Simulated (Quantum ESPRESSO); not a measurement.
# LiBr: band edges, effective masses and transport

Aim: where do the bands of LiBr have their extrema, how heavy are electrons and holes, and what Seebeck coefficient follows?

Main program and level: Quantum ESPRESSO 7.5; DFT LDA, scalar-relativistic, plane waves, PseudoDojo norm-conserving pseudopotentials.

## (1) The starting structure

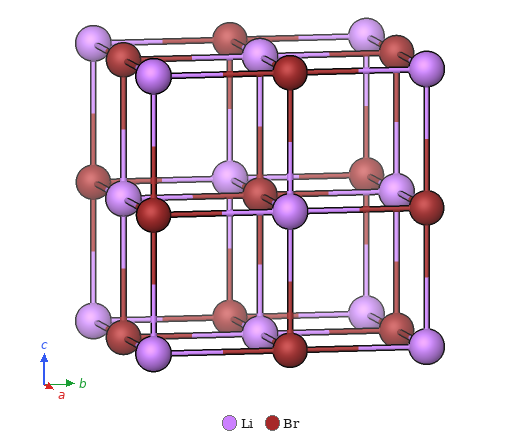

The starting structure, seen slightly off an axis (lithium purple, bromine red). This picture shows the conventional cell, with its axes. Some periodic images of atoms are drawn too.

## (2) A first look on a coarse mesh

A cheap first run: it tells metal from semiconductor and sets the mesh and the occupations of what follows.

Input file probe.in:

```
 &control
    calculation='scf',
    prefix='x',
    outdir='./tmp',
    pseudo_dir='./pseudo',
    tprnfor=.true.,
    tstress=.true.,
    verbosity='high',
 /
 &system
    ibrav=0,
    nat=2,
    ntyp=2,
    ecutwfc=74.0,
    occupations='smearing',
    smearing='gaussian',
    degauss=0.01,
 /
 &electrons
    conv_thr=1.0d-07,
    mixing_beta=0.7,
    electron_maxstep=100,
 /
ATOMIC_SPECIES
 Li      6.9400  Li.upf
 Br     79.9040  Br.upf
CELL_PARAMETERS angstrom
     0.000000000    2.750650000    2.750650000
     2.750650000    0.000000000    2.750650000
     2.750650000    2.750650000    0.000000000
ATOMIC_POSITIONS crystal
 Li     0.000000000   0.000000000   0.000000000
 Br     0.500000000   0.500000000   0.500000000
K_POINTS automatic
 6 6 6 0 0 0
```

Run with:

```
$ OMP_NUM_THREADS=1 mpirun -n 4 pw.x -nk 4 -in probe.in > probe.out
```

Output:

```text
Program PWSCF v.7.5

     This program is part of the open-source Quantum ESPRESSO suite
     for quantum simulation of materials; please cite
         "P. Giannozzi et al., J. Phys.:Condens. Matter 21 395502 (2009);
         "P. Giannozzi et al., J. Phys.:Condens. Matter 29 465901 (2017);
         "P. Giannozzi et al., J. Chem. Phys. 152 154105 (2020);
     in publications or presentations arising from this work. More details at

     Message from routine setup:
     using ibrav=0 with symmetry is DISCOURAGED, use correct ibrav instead

     G-vector sticks info
     --------------------
     sticks:   dense  smooth     PW     G-vecs:    dense   smooth      PW
     Sum        1099    1099    313                24045    24045    3839

     Using Slab Decomposition

     bravais-lattice index     =            0
     lattice parameter (alat)  =       7.3510  a.u.
     unit-cell volume          =     280.8876 (a.u.)^3
     number of atoms/cell      =            2
     number of atomic types    =            2
     number of electrons       =        10.00
     number of Kohn-Sham states=            9
     kinetic-energy cutoff     =      74.0000  Ry
     charge density cutoff     =     296.0000  Ry
     scf convergence threshold =      1.0E-07
     mixing beta               =       0.7000
     number of iterations used =            8  plain     mixing
     Exchange-correlation= SLA  PW   NOGX NOGC
                           (   1   4   0   0   0   0   0)

     celldm(1)=   7.351047  celldm(2)=   0.000000  celldm(3)=   0.000000
     celldm(4)=   0.000000  celldm(5)=   0.000000  celldm(6)=   0.000000

     crystal axes: (cart. coord. in units of alat)
               a(1) = (   0.000000   0.707107   0.707107 )
               a(2) = (   0.707107   0.000000   0.707107 )
               a(3) = (   0.707107   0.707107   0.000000 )

     reciprocal axes: (cart. coord. in units 2 pi/alat)
               b(1) = ( -0.707107  0.707107  0.707107 )
               b(2) = (  0.707107 -0.707107  0.707107 )
               b(3) = (  0.707107  0.707107 -0.707107 )

     PseudoPot. # 1 for Li read from file:
     ./pseudo/Li.upf
     Pseudo is Norm-conserving, Zval =  3.0
     Using radial grid of 1944 points,  4 beta functions with:
                l(1) =   0
                l(2) =   0
                l(3) =   1
                l(4) =   1

     PseudoPot. # 2 for Br read from file:
     ./pseudo/Br.upf
     Pseudo is Norm-conserving + core correction, Zval =  7.0
     Using radial grid of 1084 points,  6 beta functions with:
                l(1) =   0
                l(2) =   0
                l(3) =   1
                l(4) =   1
                l(5) =   2
                l(6) =   2

     atomic species   valence    mass     pseudopotential
     Li                3.00     6.94000     Li( 1.00)
     Br                7.00    79.90400     Br( 1.00)

     48 Sym. Ops., with inversion, found

                                    s                        frac. trans.

      isym =  1     identity

 cryst.   s( 1) = (     1          0          0      )
                  (     0          1          0      )
                  (     0          0          1      )

 cart.    s( 1) = (  1.0000000 -0.0000000  0.0000000 )
                  ( -0.0000000  1.0000000  0.0000000 )
                  ( -0.0000000  0.0000000  1.0000000 )

      isym =  2     180 deg rotation - cart. axis [0,0,1]

 cryst.   s( 2) = (     0          1         -1      )
                  (     1          0         -1      )
                  (     0          0         -1      )

 cart.    s( 2) = ( -1.0000000  0.0000000  0.0000000 )
                  (  0.0000000 -1.0000000  0.0000000 )
                  (  0.0000000 -0.0000000  1.0000000 )

      isym =  3     180 deg rotation - cart. axis [0,1,0]

 cryst.   s( 3) = (     0         -1          1      )
                  (     0         -1          0      )
                  (     1         -1          0      )

 cart.    s( 3) = ( -1.0000000 -0.0000000 -0.0000000 )
                  (  0.0000000  1.0000000 -0.0000000 )
                  (  0.0000000  0.0000000 -1.0000000 )

      isym =  4     180 deg rotation - cart. axis [1,0,0]

 cryst.   s( 4) = (    -1          0          0      )
                  (    -1          0          1      )
                  (    -1          1          0      )

 cart.    s( 4) = (  1.0000000  0.0000000 -0.0000000 )
                  ( -0.0000000 -1.0000000 -0.0000000 )
                  ( -0.0000000 -0.0000000 -1.0000000 )

      isym =  5     180 deg rotation - cart. axis [1,1,0]

 cryst.   s( 5) = (    -1          0          1      )
[...]
cart.    s( 5) = ( -0.0000000  1.0000000 -0.0000000 )
[...]
isym =  6     180 deg rotation - cart. axis [1,-1,0]

 cryst.   s( 6) = (     0         -1          0      )
[...]
cart.    s( 6) = (  0.0000000 -1.0000000 -0.0000000 )
[...]
isym =  7      90 deg rotation - cart. axis [0,0,-1]

 cryst.   s( 7) = (     0          1          0      )
[...]
cart.    s( 7) = (  0.0000000  1.0000000  0.0000000 )
[...]
isym =  8      90 deg rotation - cart. axis [0,0,1]

 cryst.   s( 8) = (     1          0         -1      )
[...]
cart.    s( 8) = ( -0.0000000 -1.0000000  0.0000000 )
[...]
isym =  9     180 deg rotation - cart. axis [1,0,1]

 cryst.   s( 9) = (    -1          1          0      )
[...]
cart.    s( 9) = (  0.0000000  0.0000000  1.0000000 )
[...]
isym = 10     180 deg rotation - cart. axis [-1,0,1]

 cryst.   s(10) = (     0          0         -1      )
[...]
cart.    s(10) = ( -0.0000000  0.0000000 -1.0000000 )
[...]
isym = 11      90 deg rotation - cart. axis [0,1,0]

 cryst.   s(11) = (     0          0          1      )
[...]
cart.    s(11) = ( -0.0000000 -0.0000000  1.0000000 )
[...]
isym = 12      90 deg rotation - cart. axis [0,-1,0]

 cryst.   s(12) = (     1         -1          0      )
[...]
cart.    s(12) = (  0.0000000 -0.0000000 -1.0000000 )
[...]
isym = 13     180 deg rotation - cart. axis [0,1,1]

 cryst.   s(13) = (     1          0          0      )
[...]
cart.    s(13) = ( -1.0000000  0.0000000 -0.0000000 )
[...]
isym = 14     180 deg rotation - cart. axis [0,1,-1]

[...]
11.5459

     occupation numbers
     1.0000   1.0000   1.0000   1.0000   1.0000   0.0000   0.0000   0.0000
     0.0000

          k = 0.2357 0.2357-0.2357 (  2992 PWs)   bands (ev):

   -41.5389 -11.3890  -0.5884   1.5640   1.5640   7.3605  10.1727  10.1727
    12.0753

     occupation numbers
     1.0000   1.0000   1.0000   1.0000   1.0000   0.0000   0.0000   0.0000
     0.0000

          k =-0.3536-0.3536 0.3536 (  2998 PWs)   bands (ev):

   -41.5386 -11.2622  -1.1633   1.5042   1.5042   7.1199   9.6778   9.6778
    13.2927

     occupation numbers
     1.0000   1.0000   1.0000   1.0000   1.0000   0.0000   0.0000   0.0000
     0.0000

          k = 0.2357 0.0000-0.0000 (  2990 PWs)   bands (ev):

   -41.5394 -11.5850   0.8671   1.4365   1.4365   7.7618  10.6617  10.6673
    12.2459

     occupation numbers
     1.0000   1.0000   1.0000   1.0000   1.0000   0.0000   0.0000   0.0000
     0.0000

          k = 0.3536 0.1179-0.1179 (  3008 PWs)   bands (ev):

   -41.5389 -11.3874  -0.2199   1.1862   1.2216   8.4667   9.7052  10.5091
    11.5499

     occupation numbers
     1.0000   1.0000   1.0000   1.0000   1.0000   0.0000   0.0000   0.0000
     0.0000

          k =-0.2357-0.4714 0.4714 (  3033 PWs)   bands (ev):

   -41.5385 -11.2166  -0.9510   0.8122   1.2437   8.1046   9.5507  10.5051
    12.2965

     occupation numbers
     1.0000   1.0000   1.0000   1.0000   1.0000   0.0000   0.0000   0.0000
     0.0000

          k =-0.1179-0.3536 0.3536 (  3025 PWs)   bands (ev):

   -41.5386 -11.2612  -0.7476   0.6596   1.4827   8.1220  10.0533  10.1371
    11.9569

     occupation numbers
     1.0000   1.0000   1.0000   1.0000   1.0000   0.0000   0.0000   0.0000
     0.0000

          k = 0.0000-0.2357 0.2357 (  3000 PWs)   bands (ev):

[...]
occupation numbers
[...]
k = 0.4714 0.0000-0.0000 (  3042 PWs)   bands (ev):

[...]
occupation numbers
[...]
k =-0.1179-0.5893 0.5893 (  3023 PWs)   bands (ev):

[...]
occupation numbers
[...]
k =-0.0000-0.4714 0.4714 (  3024 PWs)   bands (ev):

[...]
occupation numbers
[...]
k =-0.7071 0.0000 0.0000 (  3026 PWs)   bands (ev):

   -41.5382 -11.0705  -1.1778   0.6056   0.6056   7.8412   8.6879  13.1085
    13.9121

     occupation numbers
     1.0000   1.0000   1.0000   1.0000   1.0000   0.0000   0.0000   0.0000
     0.0000

          k =-0.2357-0.4714 0.7071 (  3021 PWs)   bands (ev):

   -41.5385 -11.2150  -0.5790   0.3369   1.0958   9.1190   9.6241  10.1637
    12.0467

     occupation numbers
     1.0000   1.0000   1.0000   1.0000   1.0000   0.0000   0.0000   0.0000
     0.0000

          k =-0.1179-0.3536 0.5893 (  3032 PWs)   bands (ev):

   -41.5383 -11.1239  -0.6925  -0.0406   0.9191   9.2042   9.4944  11.2591
    11.6687

     occupation numbers
     1.0000   1.0000   1.0000   1.0000   1.0000   0.0000   0.0000   0.0000
     0.0000

          k =-0.7071 0.2357 0.0000 (  3022 PWs)   bands (ev):

   -41.5382 -11.0743  -0.8241   0.0411   0.6071   8.7446   9.8978  11.3347
    12.0868

     occupation numbers
     1.0000   1.0000   1.0000   1.0000   1.0000   0.0000   0.0000   0.0000
     0.0000

     the Fermi energy is     4.3652 ev

!    total energy              =     -46.02896098 Ry
     estimated scf accuracy    <       0.00000007 Ry
     smearing contrib. (-TS)   =      -0.00000000 Ry
     internal energy E=F+TS    =     -46.02896098 Ry

     The total energy is F=E-TS. E is the sum of the following terms:
     one-electron contribution =      -8.94936919 Ry
     hartree contribution      =       6.47508755 Ry
     xc contribution           =     -13.57273719 Ry
     ewald contribution        =     -29.98194216 Ry

     convergence has been achieved in   5 iterations

     Forces acting on atoms (cartesian axes, Ry/au):

     atom    1 type  1   force =     0.00000000    0.00000000    0.00000000
     atom    2 type  2   force =     0.00000000    0.00000000    0.00000000
     The non-local contrib.  to forces
     atom    1 type  1   force =     0.00000000    0.00000000    0.00000000
     atom    2 type  2   force =     0.00000000   -0.00000000   -0.00000000
     The ionic contribution  to forces
     atom    1 type  1   force =    -0.00000000   -0.00000000   -0.00000000
     atom    2 type  2   force =    -0.00000000    0.00000000   -0.00000000
     The local contribution  to forces
     atom    1 type  1   force =    -0.00000000   -0.00000000   -0.00000000
     atom    2 type  2   force =     0.00000000    0.00000000    0.00000000
     The core correction contribution to forces
     atom    1 type  1   force =     0.00000000    0.00000000    0.00000000
     atom    2 type  2   force =    -0.00000000    0.00000000   -0.00000000
     The Hubbard contrib.    to forces
     atom    1 type  1   force =     0.00000000    0.00000000    0.00000000
     atom    2 type  2   force =     0.00000000    0.00000000    0.00000000
     The SCF correction term to forces
     atom    1 type  1   force =    -0.00000000    0.00000000   -0.00000000
     atom    2 type  2   force =     0.00000000    0.00000000    0.00000000

     Total force =     0.000000     Total SCF correction =     0.000000

     Computing stress (Cartesian axis) and pressure

          total   stress  (Ry/bohr**3)                   (kbar)     P=      -28.35
  -0.00019273   0.00000000   0.00000000          -28.35        0.00        0.00
   0.00000000  -0.00019273   0.00000000            0.00      -28.35        0.00
   0.00000000   0.00000000  -0.00019273            0.00        0.00      -28.35

     kinetic stress (kbar)   6635.24     -0.00      0.00
                                0.00   6635.24      0.00
                               -0.00      0.00   6635.24

     local   stress (kbar)  -1830.85     -0.00     -0.00
                               -0.00  -1830.85     -0.00
                               -0.00     -0.00  -1830.85

     nonloc. stress (kbar)   1031.49     -0.00      0.00
                               -0.00   1031.49     -0.00
                                0.00     -0.00   1031.49

     hartree stress (kbar)   1130.37      0.00      0.00
                                0.00   1130.37      0.00
                                0.00      0.00   1130.37

     exc-cor stress (kbar)   1046.06      0.00      0.00
                                0.00   1046.06      0.00
                                0.00      0.00   1046.06

     corecor stress (kbar)  -2806.66     -0.00      0.00
                               -0.00  -2806.66     -0.00
                                0.00     -0.00  -2806.66

     ewald   stress (kbar)  -5234.00     -0.00      0.00
                               -0.00  -5234.00      0.00
                                0.00      0.00  -5234.00

     hubbard stress (kbar)      0.00      0.00      0.00
                                0.00      0.00      0.00
                                0.00      0.00      0.00

     DFT-D   stress (kbar)      0.00      0.00      0.00
[...]
XDM     stress (kbar)      0.00      0.00      0.00
[...]
dft-nl  stress (kbar)      0.00      0.00      0.00
                                0.00      0.00      0.00
                                0.00      0.00      0.00

     TS-vdW  stress (kbar)      0.00      0.00      0.00
                                0.00      0.00      0.00
                                0.00      0.00      0.00

     MDB     stress (kbar)      0.00      0.00      0.00
                                0.00      0.00      0.00
                                0.00      0.00      0.00

     3D-RISM stress (kbar)      0.00      0.00      0.00
                                0.00      0.00      0.00
                                0.00      0.00      0.00

     Writing all to output data dir ./tmp/x.save/ :
     XML data file, charge density, pseudopotentials, collected wavefunctions

   JOB DONE.
```

The job ended after 2.9 s (4 MPI ranks of Intel Xeon Platinum 8259CL at 2.50GHz (Skylake/Cascade Lake), shared host; peak memory 0.08 GiB; 11 s of CPU time).

Numbers from this step:

```yaml
free_energy: -626.2559 eV
energy_per_atom: -313.1280 eV
volume_per_atom: 20.81 Å³
pressure: -2.835 GPa
gap_on_the_ground_state_mesh: 4.643 eV
```

The cell starts stretched (-2.8 GPa), and the mesh shows a gap of 4.64 eV.

(Continued in part 2 of 5.)

[Launcher and loader lines and one remark on files are left out of these logs.]

[Logs are printed without paths, hosts, clocks, repeated set-up lines and the standing remarks that a program may print on its own settings, such as how far it seeks lower states.]

[Hosts, paths, dates, database ids (printed as entryN), source tags and the programs' standing remarks are cut or masked in the printed files.]
